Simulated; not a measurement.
# SiH₃F: single-point calculation

- system: SiH₃F
- method: RHF-CCSD(T), frozen core/def2-TZVPPD

The input adds 3 ghost centres (basis functions without nuclei or electrons, not drawn) at the places of a partner molecule, so the energy is that in the basis of the pair. The geometry: rigid move from PBE0-D4/def2-TZVP.

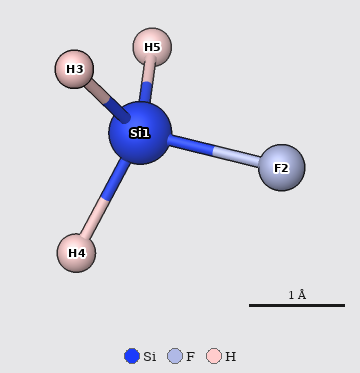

*The input geometry (ball-and-stick view, seen at a tilt; atoms are numbered from 1 in the order of the input).*

### The input
```yaml
crystal:
  periodic: [false, false, false]
  atoms:
    - {symbol: Si, position_ang: [0.138246, -0.162479, 2.072341]}
    - {symbol: F, position_ang: [0.013443, -0.022013, 0.471857]}
    - {symbol: H, position_ang: [0.243579, 1.202212, 2.634702]}
    - {symbol: H, position_ang: [1.353823, -0.956304, 2.358763]}
    - {symbol: H, position_ang: [-1.078661, -0.850466, 2.557652]}
basis:
  gaussian:
    orbitals: "def2-TZVPPD.json"
    ghost_atoms:
      - {symbol: C, position_ang: [-0.194521, 0.228897, -2.924911]}
      - {symbol: N, position_ang: [-0.259689, 0.309263, -4.066223]}
      - {symbol: H, position_ang: [-0.133491, 0.153600, -1.857135]}
correlation: {method: ccsd_t}
```

Launched with:
```bash
dft run in.yaml --threads 4 --pin off --events-out ev --progress --plain --max-ram 9574MiB
```

### Log
```
Functional definition: HF
  name "HF"
  cite "Fock, Z. Phys. 61, 126 (1930) doi:10.1007/BF01340294"
  parent pbe
  exchange = exact_x
  correlation = 0
1351 factors; integrals over basis functions are off by at most 1.1e-3 eV
mean field evaluation 1: about -10617.3004 eV, gradient 2.7e1 eV
mean field evaluation 2: about -10617.3014 eV, gradient 2.7e1 eV
mean field evaluation 4: about -10618.7466 eV, gradient 1.9e0 eV
mean field evaluation 8: about -10618.7645 eV, gradient 5.9e-2 eV
mean field evaluation 16: about -10618.7628 eV, gradient 3.0e-1 eV
mean field -10618.76447423 eV, -390.2323967708 hartree, gradient 1.6e-6 eV, S^2 0.000000; 0 other end points of the search recorded, 0 dependent functions left out
6 core orbitals not correlated: weight in the atoms' cores, before any rotation towards them, 1.000 or more for the frozen orbitals, at most 0.000 for the correlated occupied ones
reference -10618.76447423 eV, -390.2323967708 hartree; 7, 7 occupied and 217, 217 virtual orbitals, 1351 factors
second order -10.49436975 eV of doubles, -0.00000000 eV of singles
cycle   1  -10.75250247 eV  change   -2.6e-1 eV  update   7.3e-2
cycle   2  -11.02235716 eV  change   -2.7e-1 eV  update   2.2e-2
cycle   3  -11.09189502 eV  change   -7.0e-2 eV  update   1.1e-2
cycle   4  -11.08422637 eV  change    7.7e-3 eV  update   1.9e-3
cycle   5  -11.08375681 eV  change    4.7e-4 eV  update   7.5e-4
cycle   6  -11.08412357 eV  change   -3.7e-4 eV  update   2.1e-4
cycle   7  -11.08404650 eV  change    7.7e-5 eV  update   6.7e-5
cycle   8  -11.08401743 eV  change    2.9e-5 eV  update   1.9e-5
cycle   9  -11.08402067 eV  change   -3.2e-6 eV  update   6.7e-6
perturbative correction -0.29512820 eV, -0.0108457613 hartree
Total energy: -10630.14362310 eV, -390.6505727788 hartree
```

### Key numbers

```csv
quantity,value
outcome,converged
total energy,−10630.1436 eV
mean-field energy,−10618.7645 eV
CCSD correlation,−11.0840 eV
(T) correction,−0.2951 eV
T1 diagnostic,0.011
SCF solution under orbital rotations,stable
hardware,"4 threads of Arm Neoverse V1, 23 GiB of memory available, shared host"
wall time,32 s (CPU time 2 min)
peak memory,3.8 GiB
```
